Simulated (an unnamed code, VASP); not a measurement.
# Sr2CuO3: VASP beside the unnamed code

Wanted: the spread between two codes on one cell, functional and k mesh. The cell comes out of the VASP series on this material, whose earlier steps may have relaxed, scaled or displaced it; both programs get it as it stands.

Main program and level: unnamed code; plane waves, with VASP 6.6.1 beside it; single point at LDA.

### 1. The starting structure

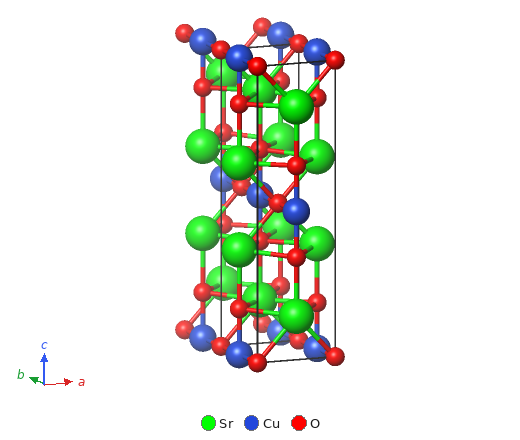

The starting structure, seen slightly off an axis (strontium green, copper blue, oxygen red). 1×2×1 cells are drawn. This picture shows the conventional cell, with its axes. Some periodic images of atoms are drawn too.

As a file:

```cif
data_structure
_symmetry_space_group_name_H-M 'P 1'
_symmetry_Int_Tables_number 1
_cell_length_a 6.7107
_cell_length_b 6.7107
_cell_length_c 6.7107
_cell_angle_alpha 150.186
_cell_angle_beta 146.505
_cell_angle_gamma 45.446
_cell_volume 82.65
loop_
_atom_site_label
_atom_site_type_symbol
_atom_site_fract_x
_atom_site_fract_y
_atom_site_fract_z
_atom_site_occupancy
Sr1 Sr 0.14701 0.64701 0.50000 1
Sr2 Sr 0.85299 0.35299 0.50000 1
Cu3 Cu 0.50000 0.00000 0.50000 1
O4 O 0.00000 0.00000 0.00000 1
O5 O 0.34555 0.84555 0.50000 1
O6 O 0.65445 0.15445 0.50000 1
```

### 2. VASP: single point, LDA

With cell and atoms fixed, the geometry can't cause a difference; cores, projectors, grids and the points listed under the comparison can.

Lines of VASP's logs that name or quote its potential files are left out.

File INCAR:

```
SYSTEM = Sr2CuO3
PREC = Accurate
ENCUT = 520
EDIFF = 1E-06
NELM = 100
ISMEAR = -5
SIGMA = 0.05
LREAL = .FALSE.
ALGO = Normal
GGA = CA
NBANDS = 40
LASPH = .TRUE.
LORBIT = 11
LWAVE = .FALSE.
LCHARG = .FALSE.
KPAR = 4
NEDOS = 2001
```

File POSCAR:

```
Sr2CuO3
1.0
   -1.7263207817      1.9337112676      6.1898238775
    1.7263207817     -1.9337112676      6.1898238775
    1.7263207817      1.9337112676     -6.1898238775
Sr Cu O
2 1 3
Direct
    0.1470103718      0.6470103718      0.5000000000
    0.8529896282      0.3529896282      0.5000000000
    0.5000000000      0.0000000000      0.5000000000
    0.0000000000      0.0000000000      0.0000000000
    0.3455473998      0.8455473998      0.5000000000
    0.6544526002      0.1544526002      0.5000000000
```

File KPOINTS:

```
Automatic mesh
0
Gamma
15 15 15
0 0 0
```

Potentials, in the order of the species: Sr_sv, Cu and O (LDA family, release 64).

Started as:

```sh
mpirun -np 4 vasp_std
```

Numbers of over 12 decimals in the logs are rounded to 6 here.

The log of the run:

```text
[banner, memory and clock lines left out]
running    4 mpi-ranks, on    1 nodes
 distrk:  each k-point on    1 cores,    4 groups
 distr:  one band on    1 cores,    1 groups

 POSCAR found type information on POSCAR SrCuO
 POSCAR found :  3 types and       6 ions
 LDA part: xc-table for (Slater(with rela. corr.)+CA(PZ))
 , standard interpolation
 POSCAR, INCAR and KPOINTS ok, starting setup
 FFT: planning ... GRIDC
 FFT: planning ... GRID_SOFT
 FFT: planning ... GRID
 WAVECAR not read
 entering main loop
       N       E                     dE             d eps       ncg     rms          rms(c)
DAV:   1     0.428110141327E+03    0.42811E+03   -0.22187E+04 41800   0.139E+03
DAV:   2    -0.965363091455E+00   -0.42908E+03   -0.38487E+03 45304   0.370E+02
DAV:   3    -0.465557516316E+02   -0.45590E+02   -0.43457E+02 58016   0.114E+02
DAV:   4    -0.483798310495E+02   -0.18241E+01   -0.17997E+01 63608   0.200E+01
DAV:   5    -0.484371050008E+02   -0.57274E-01   -0.57230E-01 53840   0.297E+00    0.369E+01
DAV:   6    -0.476196202318E+02    0.81748E+00   -0.81089E+01 53552   0.128E+02    0.300E+01
DAV:   7    -0.391482230392E+02    0.84714E+01   -0.24542E+01 58592   0.830E+01    0.176E+01
DAV:   8    -0.396989109629E+02   -0.55069E+00   -0.60158E+00 60448   0.561E+01    0.709E+00
DAV:   9    -0.391213911013E+02    0.57752E+00   -0.44342E+00 54904   0.457E+01    0.315E+00
DAV:  10    -0.389892207153E+02    0.13217E+00   -0.50121E-01 57768   0.173E+01    0.489E-01
DAV:  11    -0.389939847155E+02   -0.47640E-02   -0.79237E-02 64552   0.205E+00    0.456E-01
DAV:  12    -0.389940083392E+02   -0.23624E-04   -0.23382E-03 52456   0.249E-01    0.375E-01
DAV:  13    -0.389942234403E+02   -0.21510E-03   -0.22127E-03 57120   0.103E+00    0.154E-01
DAV:  14    -0.389938245017E+02    0.39894E-03   -0.11778E-03 52576   0.111E+00    0.284E-02
DAV:  15    -0.389938282940E+02   -0.37923E-05   -0.11391E-04 63288   0.130E-01    0.131E-02
DAV:  16    -0.389938277809E+02    0.51311E-06   -0.10953E-05 55800   0.424E-02    0.416E-03
DAV:  17    -0.389938276301E+02    0.15085E-06   -0.80405E-07 30568   0.996E-03
   1 F= -.38993828E+02 E0= -.38993828E+02  d E =0.000000E+00
|                                                                             |
|           W    W    AA    RRRRR   N    N  II  N    N   GGGG   !!!           |
|           W    W   A  A   R    R  NN   N  II  NN   N  G    G  !!!           |
|           W    W  A    A  R    R  N N  N  II  N N  N  G       !!!           |
|           W WW W  AAAAAA  RRRRR   N  N N  II  N  N N  G  GGG   !            |
|           WW  WW  A    A  R   R   N   NN  II  N   NN  G    G                |
|           W    W  A    A  R    R  N    N  II  N    N   GGGG   !!!           |
|                                                                             |
|     Tetrahedron method does not include variations of the Fermi             |
|     occupations, so forces and stress will be inaccurate. We suggest        |
|     using a different smearing scheme ISMEAR = 1 or 2 for metals in         |
|     relaxations.                                                            |
|                                                                             |
```

From OUTCAR (step 2):

```text
ion  position               nearest neighbor table
   1  0.147  0.647  0.500-   5 2.46   4 2.51   4 2.51   6 2.59   6 2.59   6 2.59   6 2.59   3 3.17
                             3 3.17   3 3.17   3 3.17   2 3.64   2 3.64   2 3.64   2 3.64   2 3.64
   2  0.853  0.353  0.500-   6 2.46   4 2.51   4 2.51   5 2.59   5 2.59   5 2.59   5 2.59   3 3.17
                             3 3.17   3 3.17   3 3.17   1 3.64   1 3.64   1 3.64   1 3.64   1 3.64
   3  0.500  0.000  0.500-   5 1.91   6 1.91   4 1.93   4 1.93   1 3.17   2 3.17   2 3.17   1 3.17
                             2 3.17   1 3.17   1 3.17   2 3.17
   4  0.000  0.000  0.000-   3 1.93   3 1.93   1 2.51   1 2.51   2 2.51   2 2.51
   5  0.346  0.846  0.500-   3 1.91   1 2.46   2 2.59   2 2.59   2 2.59   2 2.59
   6  0.654  0.154  0.500-   3 1.91   2 2.46   1 2.59   1 2.59   1 2.59   1 2.59

  LATTYP: Found a body centered orthorhombic cell.
 ALAT       =     3.4526415634
 B/A-ratio  =     1.1201343853
 C/A-ratio  =     3.5855583407

 Subroutine GETGRP returns: Found  8 space group operations
 (whereof  8 operations were pure point group operations)

The static configuration has the point symmetry D_2h.

 Found    512 irreducible k-points:

   k-points           NKPTS =    512   k-points in BZ     NKDIM =    512   number of bands    NBANDS=     40

   dimension x,y,z NGX =    50 NGY =   50 NGZ =   50
   dimension x,y,z NGXF=   100 NGYF=  100 NGZF=  100

   ENCUT  =  520.0 eV  38.22 Ry    6.18 a.u.  12.48 12.48 12.48*2*pi/ulx,y,z

   NELECT =      49.0000    total number of electrons

 k-points in reciprocal lattice and weights: Automatic mesh
   0.00000000  0.00000000  0.00000000       0.000
   0.06666667 -0.00000000  0.00000000       0.001
   0.13333333  0.00000000 -0.00000000       0.001
   0.20000000 -0.00000000  0.00000000       0.001
   0.26666667  0.00000000 -0.00000000       0.001
   0.33333333 -0.00000000  0.00000000       0.001
   0.40000000  0.00000000  0.00000000       0.001
   0.46666667 -0.00000000  0.00000000       0.001
  -0.00000000  0.06666667  0.00000000       0.001
[...]
0.46666667 -0.46666667  0.46666667       0.001
  -0.46666667 -0.46666667  0.46666667       0.001

 average (electrostatic) potential at core
       1 -35.0633       2 -35.0633       3 -68.4633       4 -71.9390       5 -71.4689
       6 -71.4689

 E-fermi :   4.0373

 k-point     1 :       0.0000    0.0000    0.0000
  band No.  band energies     occupation
    ...
     21       2.0082      2.00000
     22       2.2254      2.00000
     23       2.4050      2.00000
     24       2.4383      2.00000
     25       2.6033      2.00000
     26       5.6779      0.00000
     27       6.9756      0.00000
     28       7.7937      0.00000
     29       9.5607      0.00000
     30       9.5798      0.00000
    ...

 k-point     2 :       0.0667   -0.0000    0.0000
  band No.  band energies     occupation
    ...
     21       1.9838      2.00000
     22       2.0329      2.00000
     23       2.3816      2.00000
     24       2.5880      2.00000
     25       2.7021      2.00000
     26       5.7580      0.00000
     27       7.0371      0.00000
     28       7.8995      0.00000
     29       9.5301      0.00000
     30       9.6480      0.00000
    ...

 k-point     3 :       0.1333    0.0000   -0.0000
  band No.  band energies     occupation
    ...
     21       1.9018      2.00000
     22       1.9382      2.00000
     23       2.3181      2.00000
     24       2.5465      2.00000
     25       3.1427      2.00000
     26       5.9886      0.00000
     27       7.2288      0.00000
     28       8.1798      0.00000
     29       9.4671      0.00000
     30       9.8520      0.00000
    ...

  Total       -0.0111711     -0.0108490     -0.0082012      0.0000000      0.0000000      0.0000000
  in kB       -0.2165494     -0.2103053     -0.1589782      0.0000000      0.0000000      0.0000000
  external PRESSURE =      -0.1952776 kB  Pullay stress =       0.0000000 kB

  energy-cutoff  :      520.00
  volume of cell :       82.65
      direct lattice vectors                 reciprocal lattice vectors
    -1.726320782  1.933711268  6.189823878     0.000000000  0.258570144  0.080777743
     1.726320782 -1.933711268  6.189823878     0.289633309  0.000000000  0.080777743
     1.726320782  1.933711268 -6.189823878     0.289633309  0.258570144  0.000000000

 POSITION                                       TOTAL-FORCE (eV/Angst)
 -----------------------------------------------------------------------------------
      1.72632      0.00000      1.81994        -0.000000     -0.000000      0.005379
      0.00000      1.93371      4.36989         0.000000     -0.000000     -0.005379
      0.00000      1.93371      0.00000         0.000000      0.000000     -0.000000
      0.00000      0.00000      0.00000         0.000000      0.000000      0.000000
      1.72632      0.00000      4.27776         0.000000     -0.000000      0.001210
     -0.00000      1.93371      1.91207        -0.000000      0.000000     -0.001210
 -----------------------------------------------------------------------------------
    total drift:                                0.000000      0.000000      0.000000

  FREE ENERGIE OF THE ION-ELECTRON SYSTEM (eV)
  ---------------------------------------------------
  free  energy   TOTEN  =       -38.9938276301 eV

  energy  without entropy=      -38.9938276301  energy(sigma->0) =      -38.99382763

 total charge
# of ion       s       p       d       tot
------------------------------------------
    1        2.014   5.813   0.287   8.114
    2        2.014   5.813   0.287   8.114
    3        0.440   0.469   9.130  10.039
    4        1.554   3.429   0.000   4.983
    5        1.544   3.413   0.000   4.957
    6        1.544   3.413   0.000   4.957
--------------------------------------------------
tot          9.111  22.350   9.703  41.163

[... 3 further parts left out ...]
```

The run ends at a pressure of -0.02 GPa, with forces up to 0.0054 eV/Å.

### 3. The unnamed code: single point, LDA

The unnamed code runs on its default PAW (the set named soft_2) files.

The same cell, functional (in two slightly different forms), mesh and smearing now go to the unnamed code, which takes its cutoff from its data sets.

File input.yaml:

```yaml
crystal:
  lattice:
    - [-1.7263207817, 1.9337112676, 6.1898238775]
    - [1.7263207817, -1.9337112676, 6.1898238775]
    - [1.7263207817, 1.9337112676, -6.1898238775]
  atoms:
    - { symbol: Sr, position: [0.1470103718, 0.6470103718, 0.5] }
    - { symbol: Sr, position: [0.8529896282, 0.3529896282, 0.5] }
    - { symbol: Cu, position: [0.5, 0.0, 0.5] }
    - { symbol: O, position: [0.0, 0.0, 0.0] }
    - { symbol: O, position: [0.3455473998, 0.8455473998, 0.5] }
    - { symbol: O, position: [0.6544526002, 0.1544526002, 0.5] }
hamiltonian:
  xc: lda
  pseudopotentials: { kind: paw }
kpoints:
  mp_grid: { grid: [15, 15, 15] }
scf:
  occupations: { method: tetrahedron }
output:
  forces: true
  stress: true
```

Started as:

```sh
dft run input.yaml --threads 4 --pin off --max-ram 9216MiB --backend cpu --events-out ev --progress --plain --runs-dir out
```

The log of the run:

```text
Warning: output.forces, output.stress, relax.cell or npt_langevin: where a Kohn–Sham band that disperses or a degenerate level is filled in part under the method tetrahedron, the forces or the stress that this run publishes need not agree with its energy (scf.occupations.method in the input reference, under Limitations); prefer a smearing scheme for the forces or the stress
basis.fft_grid_basis auto: the FFT boxes are laid along the combinations [[1, 0, 1], [0, 1, 1], [0, 0, 1]] of the cell's own vectors, 3.867, 3.453 and 6.711 Å long. The dense box has 27×24×45 points. Along the cell's own vectors, as sized, it would have 45×45×45, 3.12 times as many. Of the 8 symmetry operations that the crystal satisfies within crystal.symmetry.tolerance (time reversal apart; of a slab, those that ke [...]
Engine: dft, aarch64-unknown-linux-gnu
Pseudopotentials: kind: paw
Pseudopotential: Sr, paw, valence charge 10, recommended cutoff 420 eV (normal), Sr.paw
Pseudopotential: Cu, paw, valence charge 19, recommended cutoff 420 eV (normal), Cu.paw
Pseudopotential: O, paw, valence charge 6, recommended cutoff 420 eV (normal), O.paw
Functional definition: SPW92
  exchange = slater_x
  correlation = pw_c
Crystal: 6 atoms, lattice volume = 82.652 Å³
Basis set: ecut = 420 eV, 1611 PW (Γ), FFT grids on a1+a3, a2+a3, a3
Bands: 35, of which v1, the nominal top of the filled ones, is band 29 counted from 1 (28 counted from 0)
Symmetry: 8 space group operations
Space group: Immm (ITA 71), of the structure as read, at distance tolerance 4.4e-5 Å
k-points: 512 of 3375
Non-local potential: Sr, projectors of the file, l = 0: 3, l = 1: 2, l = 2: 2
Non-local potential: Cu, projectors of the file, l = 0: 3, l = 1: 2, l = 2: 3, l = 3: 1
Non-local potential: O, projectors of the file, l = 0: 2, l = 1: 2, l = 2: 1
PAW form: soft (Blöchl's): semilocal exchange-correlation on the pseudo side does not see the compensation charge
PAW frozen core: Sr, regenerated for the run's functional, and the local potential with it (the file was generated under x = pbe(κ = 0.804, μ = 0.219515), c = pbe(β = 0.066725))
PAW frozen core: Cu, regenerated for the run's functional, and the local potential with it (the file was generated under x = pbe(κ = 0.804, μ = 0.219515), c = pbe(β = 0.066725))
PAW frozen core: O, regenerated for the run's functional, and the local potential with it (the file was generated under x = pbe(κ = 0.804, μ = 0.219515), c = pbe(β = 0.066725))
PAW one-centre angular grid: Sr, 110 points (default); XC on 64 Gauss nodes
PAW one-centre angular grid: Cu, 590 points (default); XC on 64 Gauss nodes
PAW one-centre angular grid: O, 110 points (default); XC on 64 Gauss nodes
Initial density: superposition of atomic densities (neutral atoms: chi_scale 0, normalization atom), corrected by the library's trained network
Initial wavefunctions: pseudopotential atomic-orbital guess
Functional: x = slater, c = lda
SCF iter   1: F=—  HF=-15115.952466 eV  |F-HF|=—  |Δ(HF+E_count)|=         —  Δρ=1.73e-2  dr2=2.08e-1  ethr=1.77e-3  ⟨swp⟩=8.7  Hψ=92473  notcnv=0
preconditioner: auto → Kerker (q_TF=auto, 2.564 Å⁻¹)  [metal: no gap  n_scr=24 (ndim 8)  ℏωp=27.4 eV  f_vac=0.010]
SCF iter   2: F=—  HF=-15115.902719 eV  |F-HF|=—  |Δ(HF+E_count)|=   4.97e-2  Δρ=4.59e-3  dr2=1.13e-2  ethr=3.65e-4  ⟨swp⟩=2.1  Hψ=31440  notcnv=0  defer=904
SCF iter   3: F=—  HF=-15115.901573 eV  |F-HF|=—  |Δ(HF+E_count)|=   1.15e-3  Δρ=4.92e-3  dr2=1.10e-2  ethr=1.98e-5  ⟨swp⟩=2.4  Hψ=34323  notcnv=0  defer=904
SCF iter   4: F=—  HF=-15115.899574 eV  |F-HF|=—  |Δ(HF+E_count)|=   2.00e-3  Δρ=1.70e-3  dr2=1.71e-3  ethr=1.92e-5  ⟨swp⟩=2.0  Hψ=26063  notcnv=0  defer=904
SCF iter   5: F=—  HF=-15115.899072 eV  |F-HF|=—  |Δ(HF+E_count)|=   5.02e-4  Δρ=4.91e-4  dr2=1.79e-4  ethr=3.01e-6  ⟨swp⟩=2.8  Hψ=26461  notcnv=0  defer=904
SCF iter   6: F=—  HF=-15115.899060 eV  |F-HF|=—  |Δ(HF+E_count)|=   1.24e-5  Δρ=2.78e-4  dr2=5.54e-5  ethr=3.15e-7  ⟨swp⟩=2.0  Hψ=25946  notcnv=0  defer=904
SCF iter   7: F=—  HF=-15115.899054 eV  |F-HF|=—  |Δ(HF+E_count)|=   5.95e-6  Δρ=5.31e-5  dr2=2.16e-6  ethr=9.73e-8  ⟨swp⟩=2.5  Hψ=26275  notcnv=0  defer=904
SCF iter   8: F=—  HF=-15115.899054 eV  |F-HF|=—  |Δ(HF+E_count)|=   7.47e-7  Δρ=4.45e-5  dr2=1.42e-6  ethr=3.80e-9  ⟨swp⟩=3.0  Hψ=27369  notcnv=0  defer=904
SCF iter   9: F=-15115.899054 eV  HF=-15115.899054 eV  |F-HF|=3.43e-8  |Δ(HF+E_count)|=   2.56e-7  Δρ=9.46e-6  dr2=8.13e-8  ethr=1.75e-10  ⟨swp⟩=7.0  Hψ=89476  notcnv=0
SCF 1 converged in 9 iterations: F = -15115.899054 eV  dr2 = 8.13e-8
  greatest PAW one-centre occupation: 1.000 electrons in one spin orbital (limit 2), on the Cu atom at site 2 (counted from 0), in its partial waves of l = 0
SCF converged after 9 iterations
Stability not checked: this state was not tested for a lower state beside it, because cold or Methfessel-Paxton smearing, or corrected tetrahedra, fill the levels in a way that the test cannot read (fill_not_monotonic; see scf.lower_state_search)
Free energy (F): -15115.899054 eV
Harris-Foulkes:  -15115.899054 eV  (|F-HF|=3.43e-8)
Internal energy: -15115.899054 eV  (E = F + TS)
E sigma→0 (E₀):  -15115.899054 eV
Fermi energy:    10.733531 eV
--- Per-component energies (eV) ---
  E_band       = -549.759046
  E_kinetic    = 1319.135375
  E_local      = -7965.554243  (includes V_loc(G=0)·N_el)
  E_nonlocal   = 954.062596
  E_hartree    = 3253.788255
  E_xc         = -654.309955
  E_vxc        = -724.803428  (∫ρ·V_xc dr)
  E_paw        = -7223.894214  (= ΣΔE_a)
  E_vpaw       = -640.165077  (= ΣTr[D̂ρ^β])
  E_aug_tail   = 0.007671  (compensation charges beyond the density's cutoff)
  E_ewald      = -4800.463236
  E_core_change = 1.328695  (= ΣΔE_core)
  E_smearing   = -0.000000  (= −TS)
  E_closure    = 0.000000  (closes the sum)
  Σ components = -15115.899054   (vs F -15115.899054, Δ=0.00e0)
--- Forces (eV/Å), atoms counted from 1 ---
  atom   1  Sr    -0.00000000     0.00000000    -0.01209520
  atom   2  Sr     0.00000000     0.00000000     0.01209520
  atom   3  Cu     0.00000000     0.00000000    -0.00000000
  atom   4  O      0.00000000     0.00000000     0.00000000
  atom   5  O     -0.00000000     0.00000000     0.03746076
  atom   6  O      0.00000000     0.00000000    -0.03746076
  max |Σ_I F_I| component: 1.15e-28 eV/Å
--- Stress (GPa, compression-positive) ---
       -0.769441      -0.000000       0.000000
       -0.000000      -0.894117      -0.000000
        0.000000      -0.000000      -1.288398
  P = ⅓ Tr σ = -0.9840 GPa (-9.840 kbar)
--- Band table (eV; the first three rows and the last of 512) ---
  k-point 0: bands = [... 25 lower, 8.8590, 9.0703, 9.1374, 9.2704, 12.3445, 13.6499, 14.4612, 16.2522, ... 2 higher]
  k-point 1: bands = [... 25 lower, 8.7067, 9.0154, 9.2042, 9.3988, 12.5001, 13.8160, 14.6773, 16.2502, ... 2 higher]
  k-point 2: bands = [... 25 lower, 8.6344, 8.8802, 9.0852, 9.8613, 12.8976, 14.2518, 15.1827, 16.2064, ... 2 higher]
  k-point 511: bands = [... 25 lower, 8.5719, 9.1617, 9.2607, 9.3486, 12.9274, 14.6658, 14.6864, 15.6704, ... 2 higher]
```

It took 24 s on 4 threads of Arm Neoverse V1, shared host; peak memory 1.1 GiB; 93 s of CPU time.

The column dr2 measures how far the density is from self-consistency, as an energy; F and HF (Harris–Foulkes) agree once it is small.

The run ends at a pressure of -0.98 GPa, with forces up to 0.037 eV/Å.

### 4. Side by side

Known differences besides the PAW data sets themselves: the two LDA forms differ slightly; the data sets hold 57 valence electrons in the unnamed code (default PAW (the set named soft_2) files) and 49 in VASP; the cutoff is 420 eV in the unnamed code and 520 eV in VASP; the unnamed code makes its cores anew for this functional, VASP keeps those of its LDA data sets. Total energies have different zeros and are not compared.

Compared:

```tsv
quantity	unnamed code	VASP	difference
pressure (GPa)	-0.98	-0.02	-0.96
```

At this near-relaxed geometry the largest component of a force difference is 36 meV/Å. The unnamed code's pressure holds a Pulay correction of 0.64 GPa; VASP's holds none.

### 5. What moves the difference

The difference is large enough to ask for its cause, so further runs change the set-up of one program at a time, as the table lists.

```tsv
run	r.m.s. force difference (meV/Å)
as above	13
cores kept as stored, as VASP does, whose cores stay as stored	12
```

The further unnamed-code run took 30 s on 4 threads of Arm Neoverse V1, shared host.

### 6. What came out

| Quantity | Value |
| --- | --- |
| r.m.s. force difference (single point, LDA) | 13 meV/Å |
| difference in pressure (single point, LDA) | -0.96 GPa |

The r.m.s. force difference is 13 meV/Å (single point, LDA), beyond the 12 meV/Å picked in this series as the mark of a large difference. For single point, LDA: no further run halves the r.m.s. force difference; only the unnamed code's side was varied. 3 further runs on this material are not shown. Differences of this kind measure data sets and numerical settings, not the functional's error against experiment.

[Lines on the potential files, build, host, timing and source positions are cut from VASP's logs without a mark.]

[Logs are printed without paths, hosts, clocks, repeated set-up lines and the standing remarks that a program may print on its own settings, such as how far it seeks lower states.]

[Hosts, paths, dates, database ids (printed as entryN), source tags and the programs' standing remarks are cut or masked in the printed files.]
